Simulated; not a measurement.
**MnF2: convergence and level of theory in optics**

Settings are changed, step by step, from a base run on MnF2.

Method: DFT, PBE+U, plane-wave PAW, default files, scalar-relativistic, independent-particle optical response without local fields.

## Step 1: Set-up

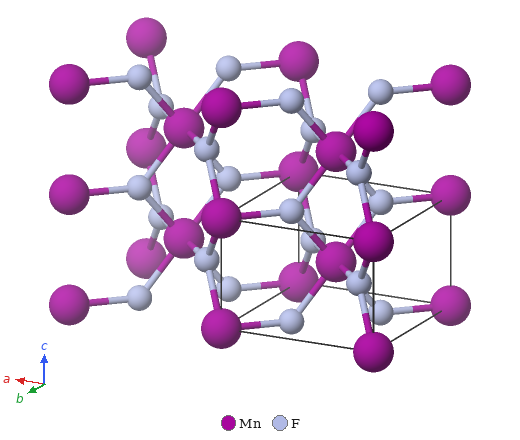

The starting structure, seen from a free direction (manganese purple, fluorine light blue). 2×1×2 cells are drawn. Some periodic images of atoms are drawn too.

## Step 2: Spectrum

The spectrum is a sum over vertical transitions between filled and empty bands at the fixed density, so many empty bands are needed.

Input file input.yaml:

```yaml
crystal:
  lattice:
    - [4.8738, 0.0, 0.0]
    - [0.0, 4.8738, 0.0]
    - [0.0, 0.0, 3.3107]
  atoms:
    - { symbol: Mn, position: [0.5, 0.5, 0.5], spin: 4.0 }
    - { symbol: Mn, position: [0.0, 0.0, 0.0], spin: -4.0 }
    - { symbol: F, position: [0.8053, 0.1947, 0.5] }
    - { symbol: F, position: [0.6947, 0.6947, 0.0] }
    - { symbol: F, position: [0.1947, 0.8053, 0.5] }
    - { symbol: F, position: [0.3053, 0.3053, 0.0] }
magnetization:
  spin_polarized: true
kpoints:
  mp_grid: { grid: [5, 5, 7] }
scf:
  occupations: { method: gaussian, width: 0.02 }
hamiltonian:
  xc: pbe
  pseudopotentials: { kind: paw }
  hubbard: [{ species: Mn, l: d, u_eff: 3.9 }]
output:
  optics:
    e_range: [0, 20]
    de: 0.05
    sigma: 0.1
    nscf_kmesh: { grid: [6, 6, 8] }
    bands: { spectra_wanted_up_to: 20 }
```

Launch:

```sh
> dft run input.yaml --threads 4 --pin off --max-ram 8192MiB --backend cpu --events-out ev --progress --plain --runs-dir out
```

Numbers of over 12 decimals in the logs are rounded to 6 here.

What it wrote:

```text
[...]
Crystal: 6 atoms, lattice volume = 78.642 Å³
Basis set: ecut = 420 eV, 1519 PW (Γ)
Bands: 40, of which v1, the nominal top of the filled ones, is band 29 counted from 1 (28 counted from 0)
[...]
Space group: Cmmm (ITA 65), of the structure as read, at distance tolerance 4.3e-5 Å
[...]
k-points: 36 of 175
[...]
preconditioner: auto → Resta (q_TF=auto, 2.593 Å⁻¹)  ε∞=4.0  [insulator: Δε(μ)=2.107 eV  Ē_g=15.574 eV  σ=0.020 eV  W_gap=1.00  n_scr=22 (ndim 8)  ℏωp=27.1 eV  f_vac=0.033  D(μ)=0.00/eV (n_scr^D=0)  ε∞_Penn≈4.0]
[...]
SCF 1 converged in 15 iterations: F = -11033.110456 eV  dr2 = 9.47e-12
[...]
SCF converged after 15 iterations
Magnetization: 0.0000 μB (29.0000 up, 29.0000 down)
[...]
Free energy (F): -11033.110456 eV
[...]
Fermi energy:    7.122795 eV
[...]
(head of the table of spectra)
# eps_inf(xx yy zz) = 2.448386 2.448386 2.537032
# eps_inf_bands = all
# eps_inf_summed_bands(xx yy zz) = 2.318986 2.318986 2.409361
# eps_inf_completed(xx yy zz) = 2.448386 2.448386 2.537032
# k_sum = mesh_cells
# eps2_relative_error = 0.0012
# eps_inf_relative_error = 0.0040
# f_sum_n_eff(xx yy zz) = 23.427616 23.427616 23.742352 of n_electrons = 58.000000
# f_sum_n_eff_momentum_only(xx yy zz) = 15.591663 15.591663 15.970960
# n_bands = 67
# n_bands_set_by = photon_energy
# valid_up_to_ev = 31.186083
# evaluated_top_ev = 114.450000
# all_electron_strengths = true
# band_completion = completed
# lanczos_steps = 8
# wanted_up_to_ev = 20.000000
# change_inside_cells = 0.0005 (estimated)
```

Wall time 96 s (4 threads of Arm Neoverse V1, shared host); peak memory 2.7 GiB.

Numbers from this step:

| Property | Result |
| --- | --- |
| absolute magnetization | 9.745 μB |
| site moments | 4.224, -4.224, -0.02166, 0.02166, -0.02166, 0.02166 μB |
| electronic dielectric constant ε∞, mean over x, y and z (by symmetry where fewer were run) | 2.478 |
| absorption onset, first axis (α over 10⁴ cm⁻¹, or the direct gap if that lies higher) | 4.550 eV |
| main peak of Im epsilon, first axis | 8.735 eV |
| least direct gap on the mesh | 3.658 eV |
| bands summed | 67 |
| spectra valid up to | 31.19 eV |
| program's estimate of the k-sum error in Im epsilon | 0.12 % |
| electrons in the f-sum | 23.43 |

The Im ε has structure finer than the step of the table below, so its rows give means over 1 eV, whole bins alone (the curve runs from 0 to 20 eV). Peaks (eV: height): E ∥ x or y 6.9: 1.54, 7.5: 1.60, 8.8: 2.30, 10.6: 1.94, 16.0: 1.47; E ∥ z 7.7: 1.72, 8.8: 2.74, 9.6: 2.63, 10.3: 2.91, 14.8: 1.84.

Table of Im ε by photon energy; means over each step:

| photon energy (eV) | E ∥ x or y | E ∥ z |
| --- | --- | --- |
| 3 | 0 | 0 |
| 4 | 0.0178 | 0.0284 |
| 5 | 0.103 | 0.152 |
| 6 | 0.515 | 0.478 |
| 7 | 1.31 | 0.994 |
| 8 | 1.15 | 1.48 |
| 9 | 1.74 | 2.36 |
| 10 | 1.72 | 2.52 |
| 11 | 1.64 | 1.65 |
| 12 | 1.22 | 1.20 |
| 13 | 1.30 | 1.29 |
| 14 | 1.19 | 1.30 |
| 15 | 1.30 | 1.56 |
| 16 | 1.40 | 1.28 |
| 17 | 1.29 | 1.22 |
| 18 | 1.33 | 1.21 |
| 19 | 1.21 | 1.06 |

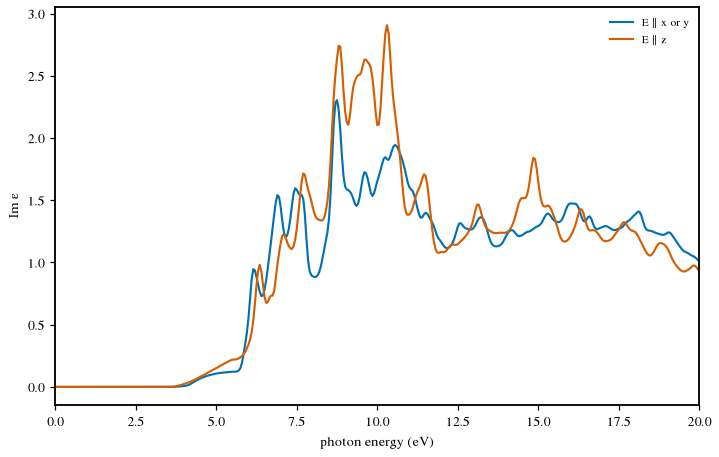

Im ε against photon energy.

## Step 3: Norm-conserving files

Norm-conserving potentials need a higher cutoff and treat the core region otherwise than PAW, so they check the potentials.

This step: DFT, PBE+U, plane waves, norm-conserving files, scalar-relativistic, independent-particle optical response without local fields.

input.yaml, as its differences from that of step 2:

```diff
@@ -20,3 +20,3 @@
   xc: pbe
-  pseudopotentials: { kind: paw }
+  pseudopotentials: { kind: nc }
   hubbard: [{ species: Mn, l: d, u_eff: 3.9 }]
```

What it wrote:

```text
[...]
Crystal: 6 atoms, lattice volume = 78.642 Å³
Basis set: ecut = 1320 eV, 8627 PW (Γ)
Bands: 40, of which v1, the nominal top of the filled ones, is band 29 counted from 1 (28 counted from 0)
[...]
k-points: 36 of 175
[...]
SCF 1 converged in 12 iterations: F = -8860.605962 eV  dr2 = 1.01e-8
[...]
SCF converged after 12 iterations
[...]
Magnetization: 0.0000 μB (29.0000 up, 29.0000 down)
[...]
Free energy (F): -8860.605962 eV
[...]
Fermi energy:    7.097961 eV
[...]
(head of the table of spectra)
# eps_inf(xx yy zz) = 2.439525 2.439525 2.527090
# eps_inf_bands = all
# eps_inf_summed_bands(xx yy zz) = 2.316046 2.316046 2.405114
# eps_inf_completed(xx yy zz) = 2.439525 2.439525 2.527090
# k_sum = mesh_cells
# eps2_relative_error = 0.0013
# eps_inf_relative_error = 0.0041
# f_sum_n_eff(xx yy zz) = 23.985128 23.985128 24.257015 of n_electrons = 58.000000
# f_sum_n_eff_momentum_only(xx yy zz) = 33.711474 33.711474 34.031339
# n_bands = 68
# n_bands_set_by = photon_energy
# valid_up_to_ev = 32.275721
# evaluated_top_ev = 114.800000
# band_completion = completed
# lanczos_steps = 14
# wanted_up_to_ev = 20.000000
# change_inside_cells = 0.0005 (estimated)
```

The job ended after 5.5 min (4 threads; peak memory 5 GiB; 18 min of CPU time).

Read-outs, printed or worked out from the files:

* absolute magnetization: 9.742 μB
* site moments: 4.229, -4.229, -0.02223, 0.02223, -0.02223, 0.02223 μB
* electronic dielectric constant ε∞, mean over x, y and z (by symmetry where fewer were run): 2.469
* absorption onset, first axis (α over 10⁴ cm⁻¹, or the direct gap if that lies higher): 4.591 eV
* main peak of Im epsilon, first axis: 8.674 eV
* least direct gap on the mesh: 3.698 eV
* bands summed: 68
* spectra valid up to: 32.28 eV
* program's estimate of the k-sum error in Im epsilon: 0.13 %
* electrons in the f-sum: 23.99

The Im ε, E ∥ x or y has structure finer than the step of the table below, so its rows give means over 1 eV, whole bins alone (the curve runs from 0 to 20 eV). Peaks (eV: height): base run 6.9: 1.54, 7.5: 1.60, 8.8: 2.30, 10.6: 1.94, 16.0: 1.47; norm-conserving files 6.9: 1.53, 7.5: 1.59, 8.7: 2.18, 10.4: 1.89, 16.1: 1.49.

The runs together, line E ∥ x or y. The Im ε, E ∥ x or y by photon energy; means over each step:

| photon energy (eV) | base run | norm-conserving files |
| --- | --- | --- |
| 3 | 0 | 0 |
| 4 | 0.0178 | 0.0150 |
| 5 | 0.103 | 0.0997 |
| 6 | 0.515 | 0.516 |
| 7 | 1.31 | 1.30 |
| 8 | 1.15 | 1.16 |
| 9 | 1.74 | 1.73 |
| 10 | 1.72 | 1.71 |
| 11 | 1.64 | 1.58 |
| 12 | 1.22 | 1.20 |
| 13 | 1.30 | 1.28 |
| 14 | 1.19 | 1.17 |
| 15 | 1.30 | 1.30 |
| 16 | 1.40 | 1.41 |
| 17 | 1.29 | 1.31 |
| 18 | 1.33 | 1.33 |
| 19 | 1.21 | 1.21 |

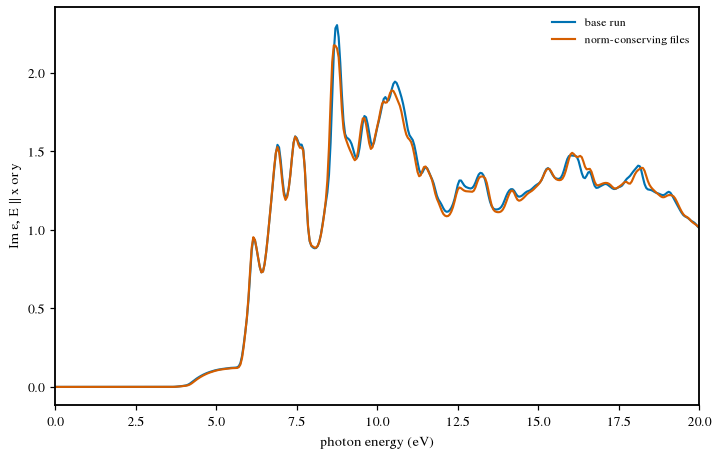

Im ε, E ∥ x or y, plotted against photon energy.

ε∞ goes from 2.48 to 2.47, the least direct gap goes from 3.66 to 3.70 eV, the onset goes from 4.55 to 4.59 eV and the main peak goes from 8.74 to 8.67 eV, at 3.5 times the base run's time.

## Step 4: Results

| Quantity | Value |
| --- | --- |
| electronic dielectric constant ε∞, mean over x, y and z (by symmetry where fewer were run) (independent particles) | 2.48 |
| absorption onset, first axis (α over 10⁴ cm⁻¹, or the direct gap if that lies higher) | 4.55 eV |
| main peak of Im epsilon, first axis | 8.74 eV |

What this shows: ε∞ changes by under 1 % in “norm-conserving files”. The absorption coefficient passes 10⁴ cm⁻¹ only at 4.55 eV, 0.89 eV above the least direct gap: the lowest transitions are weak or forbidden for this polarisation, or few states take part. Excitons and phonon-assisted transitions are missing, and so are local fields. In the base run ε includes the program's bounded estimate of what the bands above those summed add. The magnetic state comes from one start and need not be the lowest. Besides steps told in other documents, this task had 1 step that ran out of time; those not told in a step above aren't shown.

[Logs are printed without paths, hosts, clocks, repeated set-up lines and the standing remarks that a program may print on its own settings, such as how far it seeks lower states.]

[Hosts, paths, dates, database ids (printed as entryN), source tags and the programs' standing remarks are cut or masked in the printed files.]
